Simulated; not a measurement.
# ZnSe (F-43m): birefringence under uniaxial strain

Cubic ZnSe (F-43m) is strained along the cube axis z = [001] with x and y held fixed, and the static electronic response is computed along x and z.

Cell: a, b, c = 4.008, 4.008, 4.008 Å (primitive vectors), 2 atoms.

Method: PBE, independent particles, k-mesh 8×8×8 with interpolation inside its cells, Gaussian parameter 0.1 eV.

Launch of the response step: `dft run input.yaml --threads 4 --pin off --max-ram 8192MiB --backend cpu --events-out ev --progress --plain --runs-dir out`. The series took 60 s in all, on 4 threads of Arm Neoverse V2 (shared host).

| strain along z (%) | ε∞ along x | ε∞ along z | ε_z − ε_x |
| --- | --- | --- | --- |
| -2.0 | 7.6393 | 7.5449 | -0.0944 |
| -1.0 | 7.6447 | 7.5982 | -0.0465 |
| +0.0 | 7.6548 | 7.6548 | +0.0000 |
| +1.0 | 7.6701 | 7.7148 | +0.0448 |
| +2.0 | ? | ? | ? |
| +3.0 | 7.7174 | 7.8456 | +0.1282 |

To first order the splitting is linear in the strain, ε_z − ε_x = −ε² (p₁₁ − p₁₂) · strain.

Working, on the rows shown:

| x = strain | y = ε_z − ε_x |
| --- | --- |
| -0.02 | -0.0944 |
| -0.01 | -0.0465 |
| 0 | 0 |
| 0.01 | 0.0448 |
| 0.03 | 0.1282 |

Means: x̄ = 0.002, ȳ = 0.00642. Σ(x − x̄)(y − ȳ) = 0.006583, Σ(x − x̄)² = 0.00148. Slope = 0.006583 / 0.00148 = 4.448; intercept = ȳ − slope · x̄ = -0.0024757. The line misses the rows shown by at most 0.003.

Question: Fill in the last column of the withheld row.

Answer: At x = 0.02 the line gives y = 0.086481. The run gave +0.0876, so the interpolation is off by 0.0011, 0.5 % of the range in the table.

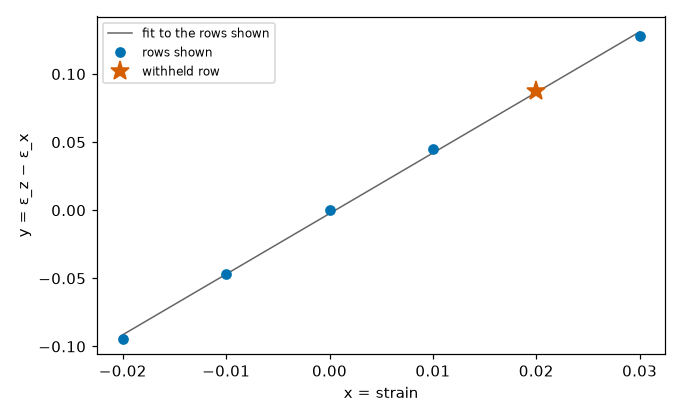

Between the rows on either side of x = 0 the slope is (0.0448 − -0.0465) / (0.01 − (-0.01)) = 4.565. So p₁₁ − p₁₂ = −4.57 / 7.65² = -0.078, and 1 % of strain gives n_z − n_x = +0.0082. These are long-wavelength values at fixed fractional positions; over small gaps they hang strongly on the gap. Excitons are left out and so are local fields; PBE gaps are as a rule too small. Spin-orbit coupling is left out.
